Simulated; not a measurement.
# Geometry relaxation of C6H3FHf

- system: C6H3FHf, SMILES C#[C][Hf]([F])([C]#C)[C]#C
- method: RKS PBE0-D4/def2-TZVP

The geometry: GFN2-xTB start. Figures and captions count atoms from 1; the log counts them from 0 in places.

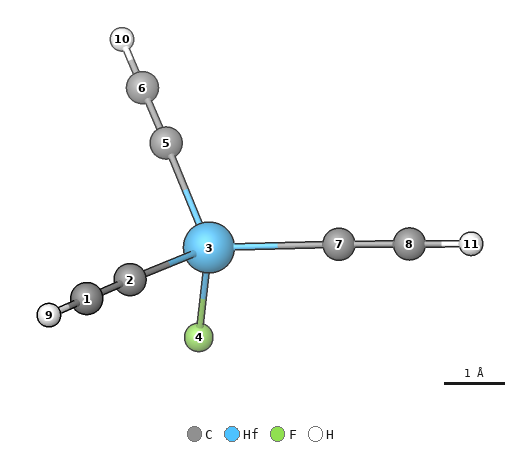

*The structure as given in the input (ball-and-stick view, seen at a tilt; atoms are numbered from 1 in the order of the input). Sticks mark near contacts.*

Bond lengths as drawn: C–C 1.21 Å, C–H 1.06 Å, C–Hf 2.24 Å and F–Hf 1.95 Å.

Input file
```yaml
crystal:
  periodic: [false, false, false]
  atoms:
    - {symbol: C, position_ang: [-0.760970, 0.164940, 3.274070]}
    - {symbol: C, position_ang: [-0.629120, 0.125850, 2.073160]}
    - {symbol: Hf, position_ang: [-0.444430, 0.073800, -0.157060]}
    - {symbol: F, position_ang: [-2.258260, 0.385830, -0.790300]}
    - {symbol: C, position_ang: [0.737970, 1.768290, -1.016180]}
    - {symbol: C, position_ang: [1.351370, 2.696670, -1.488470]}
    - {symbol: C, position_ang: [0.085240, -1.934100, -0.991470]}
    - {symbol: C, position_ang: [0.343000, -3.019360, -1.457110]}
    - {symbol: H, position_ang: [-0.877550, 0.199950, 4.323340]}
    - {symbol: H, position_ang: [1.886090, 3.506460, -1.905680]}
    - {symbol: H, position_ang: [0.566650, -3.968330, -1.864310]}
basis:
  gaussian: {orbitals: def2-TZVP}
hamiltonian: {xc: pbe0, dispersion: d4}
relax: {f_tol: 0.005, max_steps: 150}
```

Hardware: 4 threads of Arm Neoverse V1, 23 GiB of memory available, shared host.

Run as:
```bash
dft run in.yaml --threads 4 --pin off --events-out ev --progress --plain --max-ram 11315MiB
```

Log
```
Functional definition: PBE0
  name "PBE0"
  cite "Adamo & Barone, J. Chem. Phys. 110, 6158 (1999) doi:10.1063/1.478522"
  cite "Perdew, Burke & Ernzerhof, Phys. Rev. Lett. 77, 3865 (1996) doi:10.1103/PhysRevLett.77.3865"
  parent pbe
  parameter a = 0.25
  parameter kappa = 0.804
  parameter beta = 0.06672455060314922
  exchange = (1 - a)*pbe_x(kappa = kappa, mu = beta*pi^2/3) + a*exact_x
  correlation = pbe_c(beta = beta)
1761 factors; their error is unknown
mean field evaluation 1: about -10266.1862 eV, gradient 8.8e1 eV
mean field evaluation 2: about -10161.0002 eV, gradient 2.4e2 eV
mean field evaluation 4: about -10280.9602 eV, gradient 3.7e1 eV
mean field evaluation 8: about -10284.3005 eV, gradient 3.3e-1 eV
mean field evaluation 16: about -10284.3327 eV, gradient 6.6e-3 eV
mean field -10284.33265045 eV, -377.9422539329 hartree, gradient 2.0e-5 eV, S^2 0.000000; 0 other end points of the search recorded, 0 dependent functions left out
the calculation of the forces begins
reference -10284.33268942 eV, -377.9422553650 hartree; 30, 30 occupied and 245, 245 virtual orbitals, 1761 factors
relax step   1: F+E_penalty+E_count = -10284.54023344 eV  Δ(F+E_penalty+E_count) = +0.000e0 eV  max|allowed force component| = 1.683e0 eV/Å  Δτ_max = 0.0000 Å  (32 SCF iters, accepted)
these checks for a lower state are left out or cut short: starts, cluster_reference, orbital_swaps, neighbouring_geometries, increment
1761 factors; their error is unknown
mean field -10284.46186540 eV, -377.9470024948 hartree, gradient 2.7e-5 eV, S^2 0.000000; 0 other end points of the search recorded, 0 dependent functions left out
the calculation of the forces begins
reference -10284.46190418 eV, -377.9470039199 hartree; 30, 30 occupied and 245, 245 virtual orbitals, 1761 factors
relax step   2: F+E_penalty+E_count = -10284.68413808 eV  Δ(F+E_penalty+E_count) = -1.439e-1 eV  max|allowed force component| = 1.101e0 eV/Å  Δτ_max = 0.1944 Å  (38 SCF iters, accepted)
these checks for a lower state are left out or cut short: starts, cluster_reference, orbital_swaps, neighbouring_geometries, increment
1761 factors; their error is unknown
mean field evaluation 32: about -10284.5206 eV, gradient 1.0e-3 eV
mean field -10284.55239988 eV, -377.9503295757 hartree, gradient 2.5e-5 eV, S^2 0.000000; 0 other end points of the search recorded, 0 dependent functions left out
the calculation of the forces begins
reference -10284.55243884 eV, -377.9503310075 hartree; 30, 30 occupied and 245, 245 virtual orbitals, 1761 factors
relax step   3: F+E_penalty+E_count = -10284.76959160 eV  Δ(F+E_penalty+E_count) = -8.545e-2 eV  max|allowed force component| = 1.247e-1 eV/Å  Δτ_max = 0.0461 Å  (40 SCF iters, accepted)
these checks for a lower state are left out or cut short: starts, cluster_reference, orbital_swaps, neighbouring_geometries, increment
1761 factors; their error is unknown
mean field -10284.55717646 eV, -377.9505051116 hartree, gradient 1.0e-5 eV, S^2 0.000000; 0 other end points of the search recorded, 0 dependent functions left out
the calculation of the forces begins
reference -10284.55721542 eV, -377.9505065434 hartree; 30, 30 occupied and 245, 245 virtual orbitals, 1761 factors
relax step   4: F+E_penalty+E_count = -10284.77380330 eV  Δ(F+E_penalty+E_count) = -4.212e-3 eV  max|allowed force component| = 4.492e-2 eV/Å  Δτ_max = 0.0663 Å  (33 SCF iters, accepted)
these checks for a lower state are left out or cut short: starts, cluster_reference, orbital_swaps, neighbouring_geometries, increment
1761 factors; their error is unknown
mean field -10284.55736806 eV, -377.9505121528 hartree, gradient 2.5e-5 eV, S^2 0.000000; 0 other end points of the search recorded, 0 dependent functions left out
the calculation of the forces begins
reference -10284.55740702 eV, -377.9505135844 hartree; 30, 30 occupied and 245, 245 virtual orbitals, 1761 factors
relax step   5: F+E_penalty+E_count = -10284.77407954 eV  Δ(F+E_penalty+E_count) = -2.762e-4 eV  max|allowed force component| = 2.942e-2 eV/Å  Δτ_max = 0.0184 Å  (34 SCF iters, accepted)
these checks for a lower state are left out or cut short: starts, cluster_reference, orbital_swaps, neighbouring_geometries, increment
1761 factors; their error is unknown
mean field -10284.55734081 eV, -377.9505111515 hartree, gradient 2.6e-5 eV, S^2 0.000000; 0 other end points of the search recorded, 0 dependent functions left out
the calculation of the forces begins
reference -10284.55737977 eV, -377.9505125830 hartree; 30, 30 occupied and 245, 245 virtual orbitals, 1761 factors
relax step   6: F+E_penalty+E_count = -10284.77415753 eV  Δ(F+E_penalty+E_count) = -7.799e-5 eV  max|allowed force component| = 1.044e-2 eV/Å  Δτ_max = 0.0165 Å  (35 SCF iters, accepted)
these checks for a lower state are left out or cut short: starts, cluster_reference, orbital_swaps, neighbouring_geometries, increment
1761 factors; their error is unknown
mean field evaluation 64: about -10284.5573 eV, gradient 2.5e-5 eV
mean field -10284.55731744 eV, -377.9505102925 hartree, gradient 2.6e-5 eV, S^2 0.000000; 0 other end points of the search recorded, 0 dependent functions left out
the calculation of the forces begins
reference -10284.55735639 eV, -377.9505117239 hartree; 30, 30 occupied and 245, 245 virtual orbitals, 1761 factors
relax step   7: F+E_penalty+E_count = -10284.77416258 eV  Δ(F+E_penalty+E_count) = -5.053e-6 eV  max|allowed force component| = 2.121e-3 eV/Å  Δτ_max = 0.0009 Å  (36 SCF iters, accepted)
```

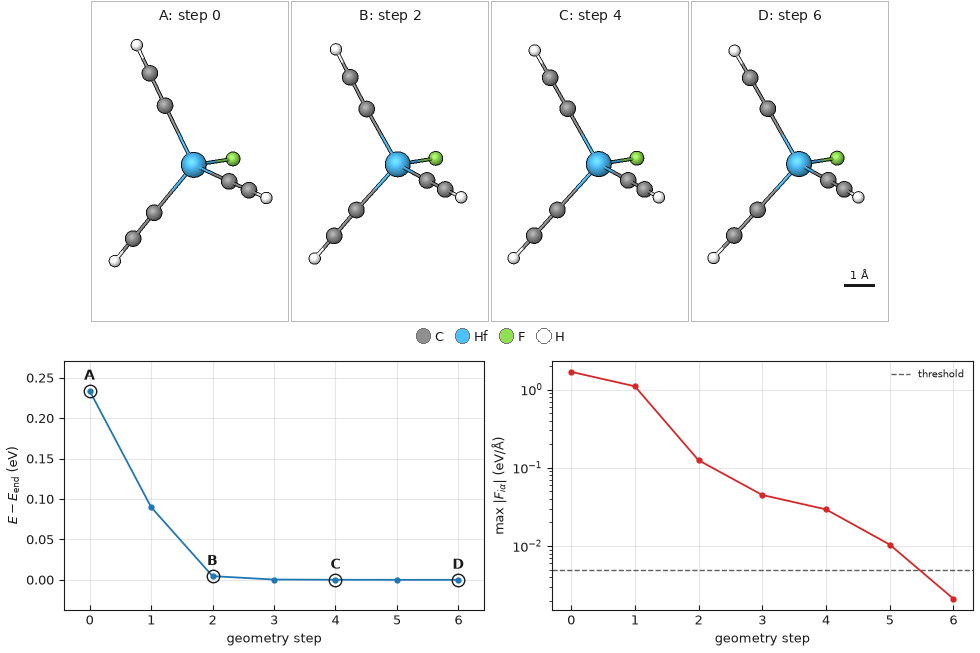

*Frames of the relaxation (ball-and-stick view, seen at a tilt) above the curves, on which the letters mark them (the first geometry is step 0 here and step 1 in the log).*

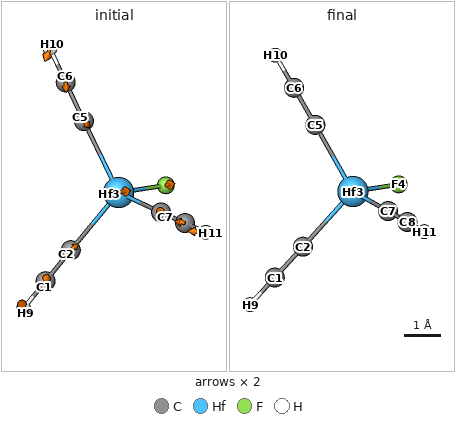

*Before (left) and after (right) the relaxation, at one scale (ball-and-stick view, seen at a tilt). The orange arrows give the displacements, magnified 2 times.*

Over 6 geometry steps the energy falls by 0.234 eV. The largest force component goes from 1.7 to 0.0021 eV/Å. The largest moves after the best rigid fit, 0.27 Å, are those of H9 and H11. Largest moves by element: H 0.27 Å, Hf 0.26 Å, F 0.20 Å, C 0.17 Å. Among the contacts that change: C2–Hf3 2.238 → 2.170 Å, Hf3–F4 1.946 → 1.887 Å, C1–H9 1.056 → 1.067 Å, C1–C2 1.209 → 1.215 Å. Among the angles that change: C2–Hf3–F4 104.1° → 109.3°, C2–Hf3–C5 114.1° → 109.6°. (Atoms are counted from 1 in the order of the input.)

```
1761 factors; their error is unknown
mean field -10284.55731744 eV, -377.9505102925 hartree, gradient 2.6e-5 eV, S^2 0.000000; 1 other end points of the search recorded, 0 dependent functions left out
the calculation of the forces begins
reference -10284.55735639 eV, -377.9505117239 hartree; 30, 30 occupied and 245, 245 virtual orbitals, 1761 factors
Total energy: -10284.77420153 eV, -377.9584806361 hartree
Atom 0 at    -0.658883     0.140228     3.143528 Å, force     0.000138    -0.000194    -0.001918 eV/Å
Atom 1 at    -0.678617     0.134008     1.928467 Å, force     0.000221     0.000046     0.002121 eV/Å
Atom 2 at    -0.689830     0.119558    -0.241940 Å, force     0.001522    -0.000218     0.000436 eV/Å
Atom 3 at    -2.446579     0.424727    -0.858323 Å, force    -0.001290     0.000266    -0.000387 eV/Å
Atom 4 at     0.614353     1.685586    -0.988699 Å, force     0.001316     0.001337    -0.000779 eV/Å
Atom 5 at     1.354823     2.556792    -1.400410 Å, force    -0.000990    -0.001361     0.001060 eV/Å
Atom 6 at    -0.001853    -1.808667    -0.962806 Å, force     0.000749    -0.001819    -0.000610 eV/Å
Atom 7 at     0.394809    -2.886293    -1.360531 Å, force    -0.000324     0.001740     0.000768 eV/Å
Atom 8 at    -0.639773     0.145343     4.210825 Å, force    -0.000193     0.000023    -0.000976 eV/Å
Atom 9 at     2.006673     3.321327    -1.761083 Å, force    -0.000665    -0.000642     0.000020 eV/Å
Atom 10 at     0.744868    -3.832609    -1.709038 Å, force    -0.000486     0.000822     0.000265 eV/Å
Dipole moment:     0.317133    -0.054955     0.111268 e Å
```

Trajectory as extended XYZ (Å, eV, eV/Å), 7 frames, from step=1 to step=7
```
11
Properties=species:S:1:pos:R:3:forces:R:3 step=1 energy=-10284.54023
C    -0.7610    0.1649    3.2741   -0.0067   0.0040   0.1429
C    -0.6291    0.1258    2.0732    0.3203  -0.0736  -1.5995
Hf   -0.4444    0.0738   -0.1571   -1.4689   0.2504  -0.5000
F    -2.2583    0.3858   -0.7903    1.6831  -0.2864   0.5857
C     0.7380    1.7683   -1.0162   -0.6949  -1.2847   0.7011
C     1.3514    2.6967   -1.4885    0.0774   0.0983  -0.0598
C     0.0852   -1.9341   -0.9915   -0.2094   1.4631   0.6852
C     0.3430   -3.0194   -1.4571    0.0409  -0.1417  -0.0557
H    -0.8776    0.1999    4.3233   -0.0527   0.0137   0.4411
H     1.8861    3.5065   -1.9057    0.2222   0.3455  -0.1721
H     0.5666   -3.9683   -1.8643    0.0885  -0.3886  -0.1689
11
Properties=species:S:1:pos:R:3:forces:R:3 step=2 energy=-10284.68414
C    -0.6764    0.1468    3.1196    0.0000  -0.0004  -0.1061
C    -0.5987    0.1188    1.9061   -0.0164   0.0124   1.1008
Hf   -0.5978    0.1013   -0.2095   -0.4512   0.0766  -0.1756
F    -2.3436    0.4038   -0.8206   -0.4862   0.0843  -0.1697
C     0.6623    1.6347   -0.9447    0.6349   0.7962  -0.3782
C     1.3261    2.5480   -1.3968   -0.0640  -0.0820   0.0268
C     0.0614   -1.7804   -0.9199    0.3244  -0.9664  -0.3713
C     0.3711   -2.8694   -1.3642   -0.0336   0.0916   0.0360
H    -0.7483    0.1725    4.1832    0.0163  -0.0035   0.0536
H     1.9050    3.3485   -1.7982    0.0446   0.0341  -0.0063
H     0.6389   -3.8247   -1.7551    0.0312  -0.0430  -0.0101
11
Properties=species:S:1:pos:R:3:forces:R:3 step=3 energy=-10284.76959
C    -0.6800    0.1473    3.1576   -0.0042   0.0010  -0.0462
C    -0.6193    0.1227    1.9438   -0.0305   0.0071   0.1247
Hf   -0.6279    0.1068   -0.2205   -0.0467   0.0076  -0.0203
F    -2.3863    0.4118   -0.8358    0.0017  -0.0005   0.0006
C     0.6686    1.6708   -0.9675    0.0491   0.1028  -0.0509
C     1.3459    2.5770   -1.4120   -0.0312  -0.0356   0.0050
C     0.0547   -1.8165   -0.9420    0.0113  -0.1117  -0.0554
C     0.3798   -2.9035   -1.3781   -0.0190   0.0393   0.0143
H    -0.7359    0.1698    4.2228    0.0180  -0.0041   0.0235
H     1.9382    3.3720   -1.8064    0.0280   0.0115   0.0042
H     0.6623   -3.8581   -1.7619    0.0235  -0.0173   0.0005
11
Properties=species:S:1:pos:R:3:forces:R:3 step=4 energy=-10284.77380
C    -0.6684    0.1440    3.1518    0.0020   0.0000   0.0449
C    -0.6628    0.1311    1.9369   -0.0004  -0.0003  -0.0252
Hf   -0.6654    0.1141   -0.2336   -0.0388   0.0073  -0.0136
F    -2.4233    0.4189   -0.8495    0.0280  -0.0045   0.0096
C     0.6311    1.6846   -0.9845   -0.0157  -0.0188   0.0093
C     1.3519    2.5671   -1.4063    0.0287   0.0322  -0.0159
C     0.0145   -1.8153   -0.9592   -0.0077   0.0223   0.0084
C     0.3885   -2.8960   -1.3695    0.0154  -0.0392  -0.0139
H    -0.6716    0.1552    4.2197    0.0025  -0.0010  -0.0198
H     1.9868    3.3419   -1.7765   -0.0102  -0.0157   0.0084
H     0.7187   -3.8457   -1.7293   -0.0038   0.0178   0.0079
11
Properties=species:S:1:pos:R:3:forces:R:3 step=5 energy=-10284.77408
C    -0.6633    0.1423    3.1480    0.0002  -0.0004  -0.0294
C    -0.6714    0.1326    1.9326    0.0003   0.0002   0.0230
Hf   -0.6785    0.1168   -0.2381   -0.0090   0.0017  -0.0033
F    -2.4355    0.4218   -0.8543    0.0069  -0.0011   0.0024
C     0.6222    1.6851   -0.9868    0.0139   0.0165  -0.0077
C     1.3537    2.5620   -1.4031   -0.0173  -0.0213   0.0102
C     0.0057   -1.8121   -0.9613    0.0072  -0.0197  -0.0072
C     0.3920   -2.8915   -1.3652   -0.0087   0.0255   0.0098
H    -0.6546    0.1507    4.2153    0.0014  -0.0005   0.0029
H     1.9973    3.3314   -1.7680    0.0029   0.0015  -0.0005
H     0.7325   -3.8391   -1.7191    0.0022  -0.0023  -0.0002
11
Properties=species:S:1:pos:R:3:forces:R:3 step=6 energy=-10284.77416
C    -0.6590    0.1405    3.1438    0.0002  -0.0002  -0.0001
C    -0.6786    0.1339    1.9287   -0.0001   0.0003   0.0002
Hf   -0.6898    0.1194   -0.2420    0.0104  -0.0022   0.0040
F    -2.4464    0.4245   -0.8583   -0.0050   0.0009  -0.0018
C     0.6146    1.6856   -0.9888   -0.0005  -0.0003  -0.0002
C     1.3548    2.5570   -1.4004    0.0006   0.0006   0.0005
C    -0.0016   -1.8091   -0.9628   -0.0003  -0.0002  -0.0004
C     0.3947   -2.8867   -1.3609    0.0003   0.0003   0.0002
H    -0.6399    0.1461    4.2112   -0.0003  -0.0001  -0.0058
H     2.0066    3.3219   -1.7609   -0.0034  -0.0040   0.0014
H     0.7446   -3.8331   -1.7097   -0.0020   0.0050   0.0019
11
Properties=species:S:1:pos:R:3:forces:R:3 step=7 energy=-10284.77416
C    -0.6589    0.1402    3.1435    0.0001  -0.0002  -0.0019
C    -0.6786    0.1340    1.9285    0.0002   0.0000   0.0021
Hf   -0.6898    0.1196   -0.2419    0.0015  -0.0002   0.0004
F    -2.4466    0.4247   -0.8583   -0.0013   0.0003  -0.0004
C     0.6144    1.6856   -0.9887    0.0013   0.0013  -0.0008
C     1.3548    2.5568   -1.4004   -0.0010  -0.0014   0.0011
C    -0.0019   -1.8087   -0.9628    0.0007  -0.0018  -0.0006
C     0.3948   -2.8863   -1.3605   -0.0003   0.0017   0.0008
H    -0.6398    0.1453    4.2108   -0.0002   0.0000  -0.0010
H     2.0067    3.3213   -1.7611   -0.0007  -0.0006   0.0000
H     0.7449   -3.8326   -1.7090   -0.0005   0.0008   0.0003
```

Summary

```json
{"quantity": "outcome", "value": "converged"}
{"quantity": "total energy", "value": "−10284.7742 eV"}
{"quantity": "mean-field energy", "value": "−10284.5574 eV"}
{"quantity": "dispersion energy", "value": "−0.2168 eV"}
{"quantity": "SCF solution under orbital rotations", "value": "stable"}
{"quantity": "largest force (length of the vector) at the end", "value": "0.002 eV/Å"}
{"quantity": "dipole moment", "value": "1.64 D"}
{"quantity": "wall time", "value": "55 s (CPU time 3.5 min)"}
{"quantity": "peak memory", "value": "0.93 GiB"}
```
